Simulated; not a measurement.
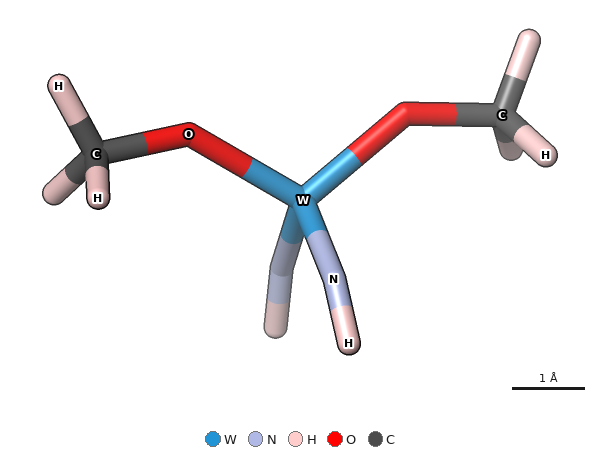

*The structure as given in the input (stick view, seen at a tilt). Sticks mark near contacts.*

Run report: C2H8N2O2W (charge −1), single-point calculation

- system: C2H8N2O2W (W(NH)2(OMe)2), charge −1, multiplicity 2
- method: UKS PBE-D4/def2-TZVPD

The geometry comes from this level: PBE-D4/def2-SVP.

Input:
```yaml
crystal:
  periodic: [false, false, false]
  atoms:
    - {symbol: W, position_ang: [0.145325, 0.091744, 0.161134]}
    - {symbol: N, position_ang: [-0.044736, 0.671746, 1.823944]}
    - {symbol: H, position_ang: [0.225704, 1.074779, 2.723271]}
    - {symbol: N, position_ang: [1.842100, 0.269098, -0.318037]}
    - {symbol: H, position_ang: [2.827688, 0.513205, -0.198865]}
    - {symbol: O, position_ang: [-0.934141, 1.142012, -1.002874]}
    - {symbol: C, position_ang: [-1.008257, 2.456702, -1.492743]}
    - {symbol: H, position_ang: [-0.051370, 2.765557, -1.971734]}
    - {symbol: H, position_ang: [-1.243357, 3.177729, -0.677321]}
    - {symbol: H, position_ang: [-1.816006, 2.516189, -2.253756]}
    - {symbol: O, position_ang: [-0.339049, -1.747554, 0.084220]}
    - {symbol: C, position_ang: [0.027667, -2.973563, 0.663839]}
    - {symbol: H, position_ang: [1.086795, -3.228646, 0.432724]}
    - {symbol: H, position_ang: [-0.621779, -3.777901, 0.255827]}
    - {symbol: H, position_ang: [-0.096592, -2.951097, 1.770361]}
basis:
  gaussian: {orbitals: def2-TZVPD, initial_orbitals: start.molden}
total_charge: -1
magnetization: {spin_polarized: true, initial_magnetization: 1}
hamiltonian: {xc: pbe, dispersion: d4}
scf: {omitted_lower_state_checks: [starts]}
output: {orbitals: {seedname: orbitals}}
```

Run as:
```bash
dft run in.yaml --threads 4 --pin off --events-out ev --progress --plain --max-ram 8704MiB
```

The program's output:
```
Functional definition: PBE
  name "PBE"
  cite "Perdew, Burke & Ernzerhof, Phys. Rev. Lett. 77, 3865 (1996) doi:10.1103/PhysRevLett.77.3865"
  parent pbe
  parameter kappa = 0.804
  parameter beta = 0.06672455060314922
  exchange = pbe_x(kappa = kappa, mu = beta*pi^2/3)
  correlation = pbe_c(beta = beta)
these checks for a lower state are left out or cut short: starts
1828 factors; their error is unknown
mean field evaluation 1: about -11101.3490 eV, gradient 8.6e0 eV
mean field evaluation 2: about -11101.5986 eV, gradient 3.5e-1 eV
mean field evaluation 4: about -11101.5696 eV, gradient 1.5e-1 eV
mean field evaluation 8: about -11101.5698 eV, gradient 3.0e-4 eV
mean field -11101.56975770 eV, -407.9751636813 hartree, gradient 2.2e-5 eV, S^2 0.751248; 0 other end points of the search recorded, 0 dependent functions left out
reference -11101.56983746 eV, -407.9751666124 hartree; 33, 32 occupied and 310, 311 virtual orbitals, 1828 factors
Total energy: -11101.95924566 eV, -407.9894770996 hartree
Checks for a lower state left out: starts
```

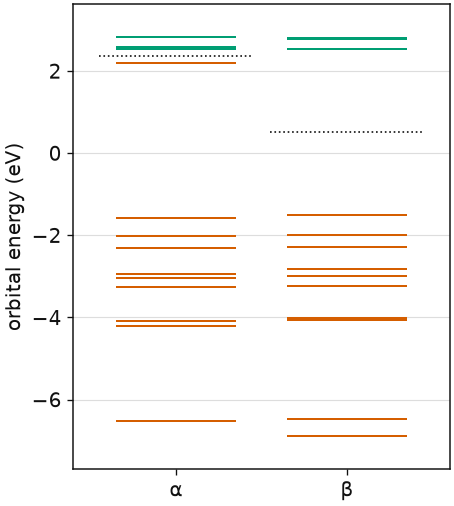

*Orbital energies near the frontier for α and β spins; the dotted line parts filled from empty levels, and levels within 0.02 eV of each other stand side by side.*

α: highest filled 2.20 eV, lowest empty 2.54 eV, 0.34 eV apart; β: highest filled −1.51 eV, lowest empty 2.54 eV, 4.05 eV apart.

Summary:

| quantity | value |
| --- | --- |
| outcome | converged |
| total energy | −11101.9592 eV |
| mean-field energy | −11101.5698 eV |
| dispersion energy | −0.3894 eV |
| ⟨S²⟩ | 0.751 |
| SCF solution under orbital rotations | stable |
| HOMO (either spin) | 2.20 eV |
| LUMO (either spin) | 2.54 eV |
| hardware | 4 threads of Arm Neoverse V2, 23 GiB of memory available, shared host |
| wall time | 16 s (CPU time 59 s) |
| peak memory | 0.74 GiB |

Notes:

The highest filled orbital lies above zero: either the extra electron isn't bound at this level, or the self-interaction error of the functional lifts the level.
